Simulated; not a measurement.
# MgF2 (Sellaite): a many-body input that goes wrong, and its mend

What is wrong with this input for MgF2 (Sellaite)?

Main program and level: unnamed code; G0W0 on PBE, plane waves, PAW.

## (1) The structure

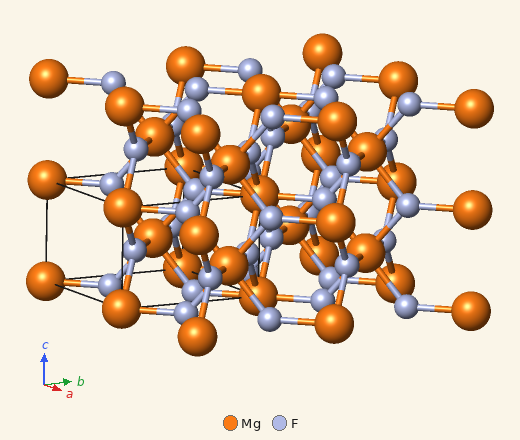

Start, viewed slightly off an axis; magnesium orange, fluorine light blue. 2×2×2 cells are drawn. Some periodic images of atoms are drawn too.

The cell and positions come from the Crystallography Open Database and are kept as given unless a step says otherwise. The default PAW set here is soft_2. Its files were made with PBE.

## (2) First try

input.yaml reads:

```yaml
crystal:
  lattice:
    - [4.625, 0.0, 0.0]
    - [0.0, 4.625, 0.0]
    - [0.0, 0.0, 3.052]
  atoms:
    - { symbol: Mg, position: [0.0, 0.0, 0.0] }
    - { symbol: Mg, position: [0.5, 0.5, 0.5] }
    - { symbol: F, position: [0.303, 0.303, 0.0] }
    - { symbol: F, position: [0.197, 0.803, 0.5] }
    - { symbol: F, position: [0.697, 0.697, 0.0] }
    - { symbol: F, position: [0.803, 0.197, 0.5] }
kpoints:
  mp_grid: { grid: [1, 1, 1] }
hamiltonian:
  xc: pbe
scf:
  occupations: { method: fixed }
gw:
  n_empty_bands: 106
  ecut_chi: 80
  qp_bands: [v2, c2]
  qp_kpoints: band_edges
  screening: { model: contour_deformation }
```

On the command line:

```console
> dft run input.yaml --threads 8 --pin off --max-ram 55296MiB --backend cuda --events-out ev --progress --plain --runs-dir out --devices 1 --max-vram 24GiB  # rebuilt from the run's record
```

Numbers of over 12 decimals in the logs are rounded to 6 here.

The log of the run:

```text
GPUs: using 1 of 1 available (devices: 1).
Engine: dft, x86_64-unknown-linux-gnu
Pseudopotentials: kind: paw
Pseudopotential: Mg, paw, valence charge 10, recommended cutoff 420 eV (normal), Mg.paw
Pseudopotential: F, paw, valence charge 7, recommended cutoff 420 eV (normal), F.paw
Functional definition: PBE
  parameter kappa = 0.804
  parameter beta = 0.066725
  exchange = pbe_x(kappa = kappa, mu = beta*pi^2/3)
  correlation = pbe_c(beta = beta)
device memory: the entry about to start is reckoned to put 0.5 GiB on a device that reports 78.6 GiB free (of which the cap on the GPU budget leaves the run 24.0 GiB)
GPU FFT provider: cuFFT
GPU libraries: cuBLAS 13.8.2, cuFFT 12.4.0, cuSOLVER 12.3.4
Crystal: 6 atoms, lattice volume = 65.284 Å³
Basis set: ecut = 420 eV, 1259 PW (Γ)
Bands: 30, of which v1, the nominal top of the filled ones, is band 24 counted from 1 (23 counted from 0)
Symmetry: 16 space group operations
Space group: P42/mnm (ITA 136), of the structure as read, at distance tolerance 4.0e-5 Å
k-points: 1
Non-local potential: Mg, projectors of the file, l = 0: 3, l = 1: 2, l = 2: 1
Non-local potential: F, projectors of the file, l = 0: 2, l = 1: 2, l = 2: 1
PAW form: soft (Blöchl's): semilocal exchange-correlation on the pseudo side does not see the compensation charge
PAW one-centre angular grid: Mg, 110 points (default); XC on 64 Gauss nodes
PAW one-centre angular grid: F, 110 points (default); XC on 64 Gauss nodes
Initial density: superposition of atomic densities (neutral atoms: chi_scale 0, normalization atom), corrected by the library's trained network
Initial wavefunctions: pseudopotential atomic-orbital guess
GPU buffer pool allocated for 24576 grid points (all kernels)
GPU transforms: local potential and band sums: pruned to the plane-wave sphere, on 30×30×24
Functional: x = pbe(κ = 0.804, μ = 0.219515), c = pbe(β = 0.066725)
SCF iter   1: F=—  HF=-7087.468194 eV  |F-HF|=—  |Δ(HF+E_count)|=         —  Δρ=3.48e-2  dr2=4.29e-1  ethr=1.77e-3  ⟨swp⟩=5.0  Hψ=124  notcnv=0  defer=3
preconditioner: auto → Resta (q_TF=auto, 2.592 Å⁻¹)  ε∞=2.9  [insulator: Δε(μ)=7.128 eV  Ē_g=18.795 eV  n_scr=18 (ndim 8)  ℏωp=26.0 eV  f_vac=0.092  ε∞_Penn≈2.9]
SCF iter   2: F=—  HF=-7087.373399 eV  |F-HF|=—  |Δ(HF+E_count)|=   9.48e-2  Δρ=1.45e-2  dr2=4.57e-2  ethr=8.93e-4  ⟨swp⟩=2.0  Hψ=48  notcnv=0  defer=3
SCF iter   3: F=—  HF=-7087.386441 eV  |F-HF|=—  |Δ(HF+E_count)|=   1.30e-2  Δρ=6.21e-3  dr2=1.17e-2  ethr=9.53e-5  ⟨swp⟩=2.0  Hψ=32  notcnv=0  defer=3
SCF iter   4: F=—  HF=-7087.389942 eV  |F-HF|=—  |Δ(HF+E_count)|=   3.50e-3  Δρ=6.94e-4  dr2=1.74e-4  ethr=2.43e-5  ⟨swp⟩=3.0  Hψ=45  notcnv=0  defer=3
SCF iter   5: F=—  HF=-7087.390038 eV  |F-HF|=—  |Δ(HF+E_count)|=   9.58e-5  Δρ=6.78e-5  dr2=2.25e-6  ethr=3.63e-7  ⟨swp⟩=2.0  Hψ=48  notcnv=0  defer=3
SCF iter   6: F=—  HF=-7087.390039 eV  |F-HF|=—  |Δ(HF+E_count)|=   8.54e-7  Δρ=1.90e-5  dr2=1.78e-7  ethr=4.70e-9  ⟨swp⟩=2.0  Hψ=48  notcnv=0  defer=1
SCF iter   7: F=-7087.390039 eV  HF=-7087.390039 eV  |F-HF|=2.02e-9  |Δ(HF+E_count)|=   1.34e-7  Δρ=3.95e-6  dr2=6.89e-9  ethr=2.08e-10  ⟨swp⟩=8.0  Hψ=104  notcnv=0
SCF 1 converged in 7 iterations: F = -7087.390039 eV  dr2 = 6.89e-9
[...]
device memory: the entry about to start is reckoned to put 0.6 GiB on a device that reports 78.6 GiB free (of which the cap on the GPU budget leaves the run 24.0 GiB)
NSCF: frozen V_eff on 1 k-points
[...]
device memory: the entry about to start is reckoned to put 0.8 GiB on a device that reports 78.6 GiB free (of which the cap on the GPU budget leaves the run 24.0 GiB)
NSCF: frozen V_eff on 1 k-points
G₀W₀ screening: q 1/1
G₀W₀ self-energy: k 1/1
device memory: the entry about to start is reckoned to put 0.4 GiB on a device that reports 78.5 GiB free (of which the cap on the GPU budget leaves the run 24.0 GiB)
NSCF: frozen V_eff on 1 k-points
device memory: the entry about to start is reckoned to put 0.4 GiB on a device that reports 78.5 GiB free (of which the cap on the GPU budget leaves the run 24.0 GiB)
NSCF: frozen V_eff on 1 k-points
device memory: the entry about to start is reckoned to put 0.4 GiB on a device that reports 78.5 GiB free (of which the cap on the GPU budget leaves the run 24.0 GiB)
NSCF: frozen V_eff on 1 k-points
device memory: the entry about to start is reckoned to put 0.4 GiB on a device that reports 78.5 GiB free (of which the cap on the GPU budget leaves the run 24.0 GiB)
NSCF: frozen V_eff on 1 k-points
device memory: the entry about to start is reckoned to put 0.4 GiB on a device that reports 78.5 GiB free (of which the cap on the GPU budget leaves the run 24.0 GiB)
NSCF: frozen V_eff on 1 k-points
SCF converged after 7 iterations
Free energy (F): -7087.390039 eV
Harris-Foulkes:  -7087.390039 eV  (|F-HF|=2.02e-9)
Internal energy: -7087.390039 eV  (E = F + TS)
E sigma→0 (E₀):  -7087.390039 eV
Fermi energy:    2.916020 eV
--- Per-component energies (eV) ---
  E_band       = -803.070328
  E_kinetic    = 996.663125
  E_local      = -5325.086169  (includes V_loc(G=0)·N_el)
  E_nonlocal   = 486.129328
  E_hartree    = 1926.581602
  E_xc         = -381.386040
  E_vxc        = -489.345941  (∫ρ·V_xc dr)
  E_paw        = -1390.735543  (= ΣΔE_a)
  E_vpaw       = -324.598004  (= ΣTr[D̂ρ^β])
  E_aug_tail   = 0.008481  (compensation charges beyond the density's cutoff)
  E_ewald      = -3399.564823
  E_smearing   = -0.000000  (= −TS)
  E_closure    = 0.000000  (closes the sum)
  Σ components = -7087.390039   (vs F -7087.390039, Δ=0.00e0)
--- Band table (eV) ---
  k-point 0: bands = [... 20 lower, 2.2807, 2.5976, 2.5976, 2.9160, 9.7767, 14.9762, 14.9762, 16.4623, ... 2 higher]
--- G₀W₀: contour deformation, 5 samples at zero and on the imaginary axis and 1 off it, 1 q-point, 106 empty bands' worth ---
  eigenvalues of the whole cell's RPA ε∞ on this k-mesh (on a slab, of 1 + 4πα/V) = 2.7508, 2.7508, 3.1799; static W/v taken at q = 0 is 0.337500
  gw.qp_kpoints: band_edges: 1 of 1 stored k-point solved, in 1 pass; an edge of the gap read off the rows below is read off those points alone
    ik  band        ε_KS         Σx   Σc(E_QP)       V_xc       Z   E_QP_lin       E_QP  E_QP is
     0    23      2.5976   -32.5197     6.2548   -24.2713  0.7830     0.5480     0.6040  root
     0    24      2.9160   -32.6562     6.3316   -24.3125  0.7820     0.8467     0.9040  root
     0    25      9.7767    -6.8170    -4.3922   -12.0105  0.8306    10.5852    10.5780  root
     0    26     14.9762    -5.0363    -4.5850   -10.5668  0.8275    15.9334    15.9217  root
```

It took 1.6 s on 1 × NVIDIA H100 80GB HBM3 with 8 threads of AMD EPYC 7R13 (Zen 3), shared host; peak memory 1.1 GiB.

**What went wrong?**

The run ended normally, though the input holds a fault or crude settings.

The fault: G0W0 on a mesh far too coarse. So few points can't sample the density or the screening, and the band edges may lie elsewhere in the zone.

It printed a gap of 9.67 eV, which is an artefact of the settings.

## (3) A better input

Now the one-shot GW correction: screening in the RPA, then the self-energy of the levels asked for.

input.yaml: that of step 2 with these lines changed.

```diff
@@ -13,3 +13,3 @@
 kpoints:
-  mp_grid: { grid: [1, 1, 1] }
+  mp_grid: { grid: [4, 4, 6] }
 hamiltonian:
@@ -19,4 +19,4 @@
 gw:
-  n_empty_bands: 106
-  ecut_chi: 80
+  n_empty_bands: 194
+  ecut_chi: 120
   qp_bands: [v2, c2]
```

The log of the run:

```text
GPUs: using 1 of 1 available (devices: 1).
[...]
GPU FFT provider: cuFFT
GPU libraries: cuBLAS 13.8.2, cuFFT 12.4.0, cuSOLVER 12.3.4
Crystal: 6 atoms, lattice volume = 65.284 Å³
Basis set: ecut = 420 eV, 1259 PW (Γ)
Bands: 30, of which v1, the nominal top of the filled ones, is band 24 counted from 1 (23 counted from 0)
[... 1 set-up line as in the run before ...]
[...]
k-points: 24 of 96
[...]
GPU buffer pool allocated for 24576 grid points (all kernels)
[...]
SCF iter   1: F=—  HF=-7091.069828 eV  |F-HF|=—  |Δ(HF+E_count)|=         —  Δρ=6.77e-4  dr2=1.87e-4  ethr=1.77e-3  ⟨swp⟩=4.0  Hψ=2965  notcnv=0  defer=83
[...]
SCF iter   6: F=-7091.070335 eV  HF=-7091.070335 eV  |F-HF|=1.42e-9  |Δ(HF+E_count)|=   1.90e-7  Δρ=2.62e-6  dr2=2.54e-9  ethr=1.03e-10  ⟨swp⟩=6.0  Hψ=2846  notcnv=0
SCF 1 converged in 6 iterations: F = -7091.070335 eV  dr2 = 2.54e-9
[...]
0    23      2.1202   -32.2763     5.2990   -24.3674  0.8204    -0.5441    -0.4897  root
     0    24      2.4395   -32.4744     5.4245   -24.4210  0.8186    -0.2457    -0.1893  root
     0    25      9.5742    -7.4917    -3.1387   -12.1034  0.8946    11.0555    11.0472  root
     0    26     14.7310    -5.7051    -3.4860   -10.8392  0.8891    16.3927    16.3792  root
     1    23      2.0289   -32.1382     5.3124   -24.1901  0.8199    -0.6632    -0.6068  root
     1    24      2.3048   -32.2454     5.4207   -24.1658  0.8184    -0.4126    -0.3540  root
     1    25     10.3702    -8.3238    -3.0695   -12.9784  0.8899    11.9652    11.9553  root
     1    26     15.3341    -6.1629    -3.4952   -11.4038  0.8850    17.0958    17.0798  root
[...]
23    23      1.9617   -31.9679     5.3424   -23.9432  0.8192    -0.7803    -0.7205  root
    23    24      1.9617   -31.9679     5.3424   -23.9432  0.8192    -0.7803    -0.7205  root
    23    25     15.7851    -7.2288    -3.7781   -13.0602  0.8860    17.8604    17.8384  root
    23    26     15.7851    -7.2288    -3.7781   -13.0602  0.8860    17.8604    17.8384  root
[key lines of the parts left out:]
SCF converged after 6 iterations
Free energy (F): -7091.070335 eV
Fermi energy:    2.439549 eV
```

Wall time 6.6 s (1 × NVIDIA H100 80GB HBM3 with 8 threads); peak memory 1.4 GiB.

Numbers from this step:

```yaml
bands_summed: 218
rpa_eps_infinity_on_this_mesh_eigenvalues: 1.932, 1.932, 1.964
plane_waves_in_the_screening_matrix: 189
q_points_in_the_mesh: 96
g0w0_gap_on_the_mesh: 11.24 eV
k_of_the_valence_top: 0, 0, 0
k_of_the_conduction_bottom: 0, 0, 0
starting_gap_on_the_mesh: 7.135 eV
z_at_the_valence_top: 0.8186
z_at_the_conduction_bottom: 0.8946
least_direct_g0w0_gap_on_the_computed_points: 11.24 eV
```

The gap on the mesh goes from 7.13 eV to 11.24 eV, a correction of +4.10 eV. Between the two edge states, bare exchange in place of the xc potential would open the gap by 12.67 eV, and correlation takes back 8.56 eV.

## (4) Results

| Property | Result |
| --- | --- |
| first try | converged after 1.6 s |
| better run | G0W0 gap on the mesh 11.24 eV (4×4×6 mesh, 194 empty bands, screening to 120 eV) |

What this shows: The second run differs in: mesh, empty bands and screening cutoff (eV). Bands and cutoff are finite, so the gap is not at the basis limit. The miss can reach some tenths of an eV and take either sign; the mesh is an error of its own.

[Paths, hosts, dates, memory and timing lines, banners, echoed tables and standing remarks are left out of the program output.]

[Logs are printed without paths, hosts, clocks, repeated set-up lines and the standing remarks that a program may print on its own settings, such as how far it seeks lower states.]

[Runs of the session that timed out or met a known fault of the program may be left out.]

[Cells called generated may have been cut or substituted from an entry of the Crystallography Open Database or the Materials Project.]

[Hosts, paths, dates, database ids (printed as entryN), source tags and the programs' standing remarks are cut or masked in the printed files.]
